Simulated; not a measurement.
**SiBr+ (quintet): one geometry, many settings**

What do other methods and options give for SiBr+ (quintet) at this geometry, and how long do they take?

Computed with an electronic-structure code, Gaussian basis. Level: the settings change from run to run.

11 further runs of the same task are left out: 2 for a known fault of the program, 3 that didn't finish, 6 set aside as unsound or not needed. Runs told in other sessions of the task aren't counted.

## (1) The geometry

The geometry is a PBE0/def2-TZVP stationary point (not a proven minimum) of the parent state, kept for this charge and spin. No spin-orbit coupling is included. The filled d shell of Br may be among the frozen orbitals whatever the setting's name suggests.

2 atoms, charge 1, spin multiplicity 5.

Atoms are counted from 1 here; the program's logs count them from 0.

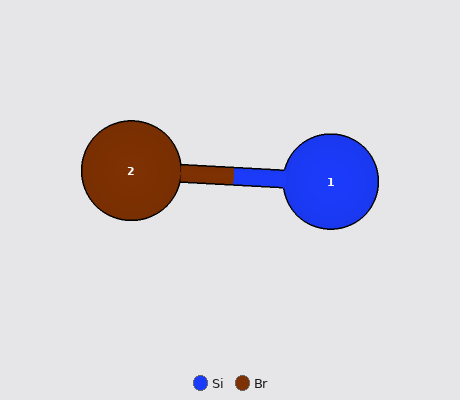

The structure; silicon blue, bromine brown; atoms are numbered from 1 in the order of the file.

## (2) CCSD(T) on ROHF/6-31G

in.yaml reads:

```yaml
crystal:
  periodic: [false, false, false]
  atoms:
    - {symbol: Si, position_ang: [0.000000, 0.000000, 0.000000]}
    - {symbol: Br, position_ang: [0.000000, 0.000000, 2.143900]}
basis:
  gaussian: {orbitals: 6-31G}
total_charge: 1
magnetization: {spin_polarized: false, initial_magnetization: 4}
correlation: {method: ccsd_t, electrons: valence}
scf: {lower_state_search: off}
```

Command:

```bash
dft run in.yaml --threads 1 --pin off --events-out ev --progress --plain --max-ram 2393MiB
```

Log:

```text
Functional definition: HF
  name "HF"
  cite "Fock, Z. Phys. 61, 126 (1930) doi:10.1007/BF01340294"
  parent pbe
  exchange = exact_x
  correlation = 0
these checks for a lower state are left out or cut short: stability, starts, cluster_reference, orbital_swaps, neighbouring_geometries, increment
404 factors; integrals over basis functions are off by at most 5.8e-4 eV
mean field evaluation 1: about -77836.0767 eV, gradient 8.8e0 eV
mean field evaluation 2: about -77836.0840 eV, gradient 8.8e0 eV
mean field evaluation 4: about -77837.0929 eV, gradient 1.2e0 eV
mean field evaluation 8: about -77837.1157 eV, gradient 4.4e-5 eV
mean field -77837.11565455 eV, -2860.4612404129 hartree, gradient 1.2e-6 eV, S^2 6.000000; 0 other end points of the search recorded, 0 dependent functions left out
14 core orbitals not correlated: weight in the atoms' cores, before any rotation towards them, 1.000 or more for the frozen orbitals, at most 0.000 for the correlated occupied ones
reference -77837.11565455 eV, -2860.4612404129 hartree; 12, 8 occupied and 16, 20 virtual orbitals, 404 factors
second order -4.61457941 eV of doubles, -0.02130301 eV of singles
cycle   1  -4.52890085 eV  change    1.1e-1 eV  update   3.9e-2
cycle   2  -4.64780438 eV  change   -1.2e-1 eV  update   1.7e-2
cycle   3  -4.64183694 eV  change    6.0e-3 eV  update   6.5e-3
cycle   4  -4.64312913 eV  change   -1.3e-3 eV  update   2.4e-3
cycle   5  -4.64488134 eV  change   -1.8e-3 eV  update   7.9e-4
cycle   6  -4.64442661 eV  change    4.5e-4 eV  update   3.3e-4
cycle   7  -4.64452495 eV  change   -9.8e-5 eV  update   1.3e-4
cycle   8  -4.64455339 eV  change   -2.8e-5 eV  update   4.1e-5
cycle   9  -4.64454045 eV  change    1.3e-5 eV  update   1.1e-5
perturbative correction -0.03584375 eV, -0.0013172337 hartree
Total energy: -77841.79603876 eV, -2860.6332413601 hartree
Checks for a lower state left out: stability, starts, cluster_reference, orbital_swaps, neighbouring_geometries, increment
```

Wall time 1.1 s (1 thread of Arm Neoverse V1, shared host).

From the report: correlation -4.6804 eV; T1 0.009; largest double amplitude 0.04.

## (3) CASSCF(4,9)/def2-mTZVP

in.yaml reads:

```yaml
crystal:
  periodic: [false, false, false]
  atoms:
    - {symbol: Si, position_ang: [0.000000, 0.000000, 0.000000]}
    - {symbol: Br, position_ang: [0.000000, 0.000000, 2.143900]}
basis:
  gaussian: {orbitals: def2-mTZVP}
total_charge: 1
magnetization: {spin_polarized: false, initial_magnetization: 4}
correlation: {active_space: {window: {electrons: 4, orbitals: 9}}}
```

The command is unchanged.

Log:

```text
Functional definition: HF
  name "HF"
  cite "Fock, Z. Phys. 61, 126 (1930) doi:10.1007/BF01340294"
  parent pbe
  exchange = exact_x
  correlation = 0
500 factors; integrals over basis functions are off by at most 1.1e-3 eV
mean field evaluation 1: about -77847.0500 eV, gradient 8.7e0 eV
mean field evaluation 2: about -77847.0711 eV, gradient 8.7e0 eV
mean field evaluation 4: about -77848.1846 eV, gradient 1.2e0 eV
mean field evaluation 8: about -77848.2075 eV, gradient 1.3e-1 eV
mean field evaluation 16: about -77848.2072 eV, gradient 2.2e-1 eV
mean field -77848.20751210 eV, -2860.8688586595 hartree, gradient 1.7e-6 eV, S^2 6.000000; 2 other end points of the search recorded, 0 dependent functions left out
reference -77848.20751210 eV, -2860.8688586595 hartree; 26, 22 occupied and 32, 36 virtual orbitals, 500 factors
state -77848.43128518 eV, -2860.8770821685 hartree
Total energy: -77848.43128518 eV, -2860.8770821685 hartree
```

Wall time 6.5 s (1 thread of Arm Neoverse V1, shared host).

From the report: 126 determinants; active occupations 1.00, 1.00, 1.00, 1.00, 0.00, 0.00, 0.00, 0.00, 0.00.

## (4) NEVPT4(SD)(8,6)/cc-pVDZ

in.yaml reads:

```yaml
crystal:
  periodic: [false, false, false]
  atoms:
    - {symbol: Si, position_ang: [0.000000, 0.000000, 0.000000]}
    - {symbol: Br, position_ang: [0.000000, 0.000000, 2.143900]}
basis:
  gaussian: {orbitals: cc-pVDZ}
total_charge: 1
magnetization: {spin_polarized: false, initial_magnetization: 4}
correlation: {method: fic_nevpt4_sd, electrons: outside_noble_gas, active_space: {window: {electrons: 8, orbitals: 6}}}
```

Launched as before.

Log:

```text
Functional definition: HF
  name "HF"
  cite "Fock, Z. Phys. 61, 126 (1930) doi:10.1007/BF01340294"
  parent pbe
  exchange = exact_x
  correlation = 0
500 factors; integrals over basis functions are off by at most 8.9e-4 eV
mean field evaluation 1: about -77846.2961 eV, gradient 7.3e0 eV
mean field evaluation 2: about -77846.3014 eV, gradient 7.3e0 eV
mean field evaluation 4: about -77847.3211 eV, gradient 1.1e0 eV
mean field evaluation 8: about -77847.3410 eV, gradient 4.3e-5 eV
mean field evaluation 16: about -77847.3410 eV, gradient 1.8e-6 eV
mean field -77847.34095729 eV, -2860.8370133575 hartree, gradient 2.8e-6 eV, S^2 6.000000; 2 other end points of the search recorded, 0 dependent functions left out
reference -77847.34095729 eV, -2860.8370133575 hartree; 26, 22 occupied and 19, 23 virtual orbitals, 500 factors
state -77847.34610751 eV, -2860.8372026246 hartree
state -77847.34610751 eV, -2860.8372026246 hartree; corrected -77851.24315257 eV, -2860.9804163890 hartree
Total energy: -77851.24315257 eV, -2860.9804163890 hartree
```

Wall time 3.9 s (1 thread of Arm Neoverse V1, shared host).

From the report: 15 determinants; active occupations 2.00, 2.00, 1.00, 1.00, 1.00, 1.00.

## (5) CCSDT on ROHF/6-31G*

in.yaml reads:

```yaml
crystal:
  periodic: [false, false, false]
  atoms:
    - {symbol: Si, position_ang: [0.000000, 0.000000, 0.000000]}
    - {symbol: Br, position_ang: [0.000000, 0.000000, 2.143900]}
basis:
  gaussian: {orbitals: "6-31G*", fitting: {mean_field: def2-universal-jkfit}}
total_charge: 1
magnetization: {spin_polarized: false, initial_magnetization: 4}
correlation: {method: ccsdt, electrons: outside_noble_gas}
accuracy: high
```

Launched as before.

Log:

```text
Functional definition: HF
  name "HF"
  cite "Fock, Z. Phys. 61, 126 (1930) doi:10.1007/BF01340294"
  parent pbe
  exchange = exact_x
  correlation = 0
394 factors; integrals over basis functions are off by at most 3.5e-2 eV
mean field evaluation 1: about -77838.2591 eV, gradient 8.8e0 eV
mean field evaluation 2: about -77839.1847 eV, gradient 3.4e0 eV
mean field evaluation 4: about -77839.3688 eV, gradient 4.3e-1 eV
mean field evaluation 8: about -77838.2591 eV, gradient 8.8e0 eV
mean field evaluation 16: about -77839.3694 eV, gradient 2.0e-8 eV
mean field evaluation 32: about -77836.3639 eV, gradient 4.6e-4 eV
mean field evaluation 64: about -77835.7937 eV, gradient 1.5e-2 eV
mean field -77839.36940966 eV, -2860.5440643855 hartree, gradient 8.5e-9 eV, S^2 6.000000; 3 other end points of the search recorded, 0 dependent functions left out
determinant -77839.36940966 eV, -2860.5440643855 hartree, with singles and doubles -77843.22708690 eV, -2860.6858314092 hartree
determinant -77836.36385859 eV, -2860.4336124209 hartree, with singles and doubles -77840.20388829 eV, -2860.5747309094 hartree
19 core orbitals not correlated: weight in the atoms' cores, before any rotation towards them, 1.000 or more for the frozen orbitals, at most 0.000 for the correlated occupied ones
reference -77839.36940966 eV, -2860.5440643855 hartree; 7, 3 occupied and 28, 32 virtual orbitals, 394 factors
second order -3.21807109 eV of doubles, -0.08321079 eV of singles
cycle   1  -3.71550800 eV  change   -4.1e-1 eV  update   5.4e-2
cycle   2  -3.93346983 eV  change   -2.2e-1 eV  update   2.4e-2
cycle   3  -3.96722095 eV  change   -3.4e-2 eV  update   1.3e-2
cycle   4  -3.96547532 eV  change    1.7e-3 eV  update   6.2e-3
cycle   5  -3.96818051 eV  change   -2.7e-3 eV  update   2.2e-3
cycle   6  -3.96839296 eV  change   -2.1e-4 eV  update   9.6e-4
cycle   7  -3.96820142 eV  change    1.9e-4 eV  update   4.1e-4
cycle   8  -3.96839864 eV  change   -2.0e-4 eV  update   1.9e-4
cycle   9  -3.96840633 eV  change   -7.7e-6 eV  update   8.8e-5
cycle  10  -3.96837226 eV  change    3.4e-5 eV  update   4.0e-5
cycle  11  -3.96838648 eV  change   -1.4e-5 eV  update   1.7e-5
cycle  12  -3.96838923 eV  change   -2.7e-6 eV  update   8.3e-6
cycle  13  -3.96839521 eV  change   -6.0e-6 eV  update   3.4e-6
cycle  14  -3.96839585 eV  change   -6.5e-7 eV  update   1.5e-6
cycle  15  -3.96839525 eV  change    6.0e-7 eV  update   5.4e-7
cycle  16  -3.96839493 eV  change    3.2e-7 eV  update   2.1e-7
cycle  17  -3.96839488 eV  change    5.0e-8 eV  update   1.0e-7
cycle  18  -3.96839489 eV  change   -7.7e-9 eV  update   4.3e-8
cycle  19  -3.96839490 eV  change   -1.3e-8 eV  update   2.0e-8
cycle  20  -3.96839492 eV  change   -1.9e-8 eV  update   1.4e-8
cycle  21  -3.96839493 eV  change   -8.7e-9 eV  update   7.0e-9
cycle  22  -3.96839493 eV  change   -3.0e-9 eV  update   3.5e-9
cycle  23  -3.96839493 eV  change   -1.0e-9 eV  update   1.6e-9
cycle  24  -3.96839493 eV  change  -7.0e-11 eV  update  6.8e-10
Total energy: -77843.33780459 eV, -2860.6899002093 hartree
```

It took 10 s on 1 thread of Arm Neoverse V1, shared host.

From the report: correlation -3.9684 eV; T1 0.020; largest double amplitude 0.04.

## (6) CCSDT(Q) on ROHF/cc-pVDZ

in.yaml reads:

```yaml
crystal:
  periodic: [false, false, false]
  atoms:
    - {symbol: Si, position_ang: [0.000000, 0.000000, 0.000000]}
    - {symbol: Br, position_ang: [0.000000, 0.000000, 2.143900]}
basis:
  gaussian: {orbitals: cc-pVDZ}
total_charge: 1
magnetization: {spin_polarized: false, initial_magnetization: 4}
correlation: {method: ccsdt_q, electrons: outside_noble_gas}
scf: {omitted_lower_state_checks: [cluster_reference]}
output: {forces: true}
```

Same command.

Log:

```text
Functional definition: HF
  name "HF"
  cite "Fock, Z. Phys. 61, 126 (1930) doi:10.1007/BF01340294"
  parent pbe
  exchange = exact_x
  correlation = 0
these checks for a lower state are left out or cut short: cluster_reference
842 factors; integrals over basis functions are off by at most 1.6e-7 eV
mean field evaluation 1: about -77846.1261 eV, gradient 7.2e0 eV
mean field evaluation 2: about -77846.3007 eV, gradient 7.4e0 eV
mean field evaluation 4: about -77847.3120 eV, gradient 1.1e0 eV
mean field evaluation 8: about -77847.3409 eV, gradient 5.9e-2 eV
mean field evaluation 16: about -77846.1262 eV, gradient 7.2e0 eV
mean field evaluation 32: about -77847.3411 eV, gradient 1.8e-3 eV
mean field -77847.34107275 eV, -2860.8370176007 hartree, gradient 9.4e-7 eV, S^2 6.000000; 3 other end points of the search recorded, 0 dependent functions left out
19 core orbitals not correlated: weight in the atoms' cores, before any rotation towards them, 1.000 or more for the frozen orbitals, at most 0.000 for the correlated occupied ones
reference -77847.34107275 eV, -2860.8370176007 hartree; 7, 3 occupied and 19, 23 virtual orbitals, 842 factors
second order -3.27709505 eV of doubles, -0.07979410 eV of singles
cycle   1  -3.78755437 eV  change   -4.3e-1 eV  update   5.7e-2
cycle   2  -4.00747122 eV  change   -2.2e-1 eV  update   2.6e-2
cycle   3  -4.04733552 eV  change   -4.0e-2 eV  update   1.4e-2
cycle   4  -4.04938628 eV  change   -2.1e-3 eV  update   7.0e-3
cycle   5  -4.05167998 eV  change   -2.3e-3 eV  update   2.6e-3
cycle   6  -4.05201938 eV  change   -3.4e-4 eV  update   1.1e-3
cycle   7  -4.05204292 eV  change   -2.4e-5 eV  update   4.6e-4
cycle   8  -4.05224213 eV  change   -2.0e-4 eV  update   2.0e-4
cycle   9  -4.05223134 eV  change    1.1e-5 eV  update   9.4e-5
cycle  10  -4.05220387 eV  change    2.7e-5 eV  update   4.4e-5
cycle  11  -4.05221638 eV  change   -1.3e-5 eV  update   1.9e-5
cycle  12  -4.05222040 eV  change   -4.0e-6 eV  update   9.7e-6
cycle  13  -4.05222521 eV  change   -4.8e-6 eV  update   4.1e-6
cycle  14  -4.05222524 eV  change   -3.5e-8 eV  update   1.8e-6
cycle  15  -4.05222464 eV  change    6.0e-7 eV  update   6.7e-7
perturbative correction -0.00570654 eV, -0.0002097115 hartree
the calculation of the forces begins
Total energy: -77851.39900393 eV, -2860.9861438211 hartree
Atom 0 at     0.000000     0.000000     0.000000 Å, force     0.000000     0.000000    -4.561976 eV/Å
Atom 1 at     0.000000     0.000000     2.143900 Å, force     0.000000    -0.000000     4.561976 eV/Å
Dipole moment:     0.000000     0.000000    -0.221720 e Å
Checks for a lower state left out: cluster_reference
```

Run time: 45 s. Hardware: 1 thread of Arm Neoverse V1, shared host; peak memory 0.47 GiB.

From the report: correlation -4.0579 eV; T1 0.022; largest double amplitude 0.05.

## (7) The runs in one table

Where basis and cores are those of an earlier UCCSDT(Q)/cc-pVDZ run (-77851.4027 eV), and the records show the same count of frozen orbitals and kind of state, the miss against it is given; a blank cell means that this couldn't be shown.

```
                   level         correlated  functions  energy (eV)  from UCCSDT(Q) (meV)   time
   CCSD(T) on ROHF/6-31G            valence         42  -77841.7960                        1.1 s
  CASSCF(4,9)/def2-mTZVP                            58  -77848.4313                        6.5 s
 NEVPT4(SD)(8,6)/cc-pVDZ  outside noble gas         45  -77851.2432                 159.6  3.9 s
    CCSDT on ROHF/6-31G*  outside noble gas         54  -77843.3378                         10 s
CCSDT(Q) on ROHF/cc-pVDZ  outside noble gas         45  -77851.3990                   3.7   45 s
```

## (8) Outcome

```
quantity                           value
    runs                               5
quickest    CCSD(T) on ROHF/6-31G, 1.1 s
 slowest  CCSDT(Q) on ROHF/cc-pVDZ, 45 s
```

**Reading.** Total energies in different bases, with other cores or another treatment of relativity can't be set against each other. «valence» and «outside noble gas» are the program's key words; the logs give how many orbitals each freezes, and for Ga to Kr the 3d shell needn't follow the word's plain sense. CCSDT(Q) on ROHF/cc-pVDZ took 41 times as long as CCSD(T) on ROHF/6-31G; the jobs differ in more than the method. Among the correlated runs with a miss given, it spans +4 to +160 meV.
